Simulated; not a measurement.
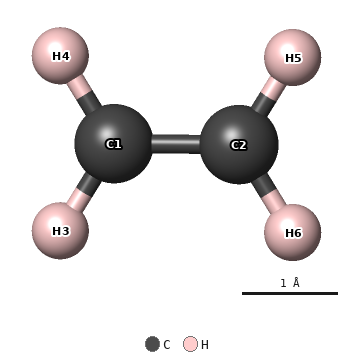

Fig. 1: The structure (ball-and-stick view, seen at a tilt; atoms are numbered from 1 in the order of the input). Bond lengths as drawn: C–C 1.32 Å and C–H 1.08 Å.

# Run report: C2H4, single-point calculation

C2H4, computed with RKS PBE-D4/def2-TZVPP.

The geometry comes from this level: PBE0-D4/def2-TZVP.

The input
```yaml
crystal:
  periodic: [false, false, false]
  atoms:
    - {symbol: C, position_ang: [-0.199068, -0.371795, 0.447338]}
    - {symbol: C, position_ang: [0.408230, 0.795477, 0.309734]}
    - {symbol: H, position_ang: [0.336892, -1.258141, 0.769383]}
    - {symbol: H, position_ang: [-1.257879, -0.490373, 0.243790]}
    - {symbol: H, position_ang: [-0.127737, 1.681815, -0.012316]}
    - {symbol: H, position_ang: [1.467027, 0.914082, 0.513344]}
basis:
  gaussian: {orbitals: def2-TZVPP}
hamiltonian: {xc: pbe, dispersion: d4}
```

Run on 2 threads of Arm Neoverse V1, 23 GiB of memory available, shared host.

Launch command:
```bash
dft run in.yaml --threads 2 --pin off --events-out ev --progress --plain --max-ram 4352MiB
```

Log
```
Functional definition: PBE
  name "PBE"
  cite "Perdew, Burke & Ernzerhof, Phys. Rev. Lett. 77, 3865 (1996) doi:10.1103/PhysRevLett.77.3865"
  parent pbe
  parameter kappa = 0.804
  parameter beta = 0.06672455060314922
  exchange = pbe_x(kappa = kappa, mu = beta*pi^2/3)
  correlation = pbe_c(beta = beta)
596 factors; their error is unknown
mean field evaluation 1: about -2128.1570 eV, gradient 5.7e1 eV
mean field evaluation 2: about -2118.4737 eV, gradient 8.0e1 eV
mean field evaluation 4: about -2136.1485 eV, gradient 7.9e-1 eV
mean field evaluation 8: about -2136.1374 eV, gradient 5.9e-3 eV
mean field -2136.13737722 eV, -78.5016006868 hartree, gradient 5.6e-6 eV, S^2 0.000000; 0 other end points of the search recorded, 0 dependent functions left out
reference -2136.13740805 eV, -78.5016018198 hartree; 8, 8 occupied and 110, 110 virtual orbitals, 596 factors
Total energy: -2136.18932699 eV, -78.5035098057 hartree
```

Results in brief

- outcome: converged
- total energy: −2136.1893 eV
- mean-field energy: −2136.1374 eV
- dispersion energy: −0.0519 eV
- SCF solution under orbital rotations: stable
- wall time: 0.65 s (CPU time 1.1 s)
- peak memory: 0.1 GiB
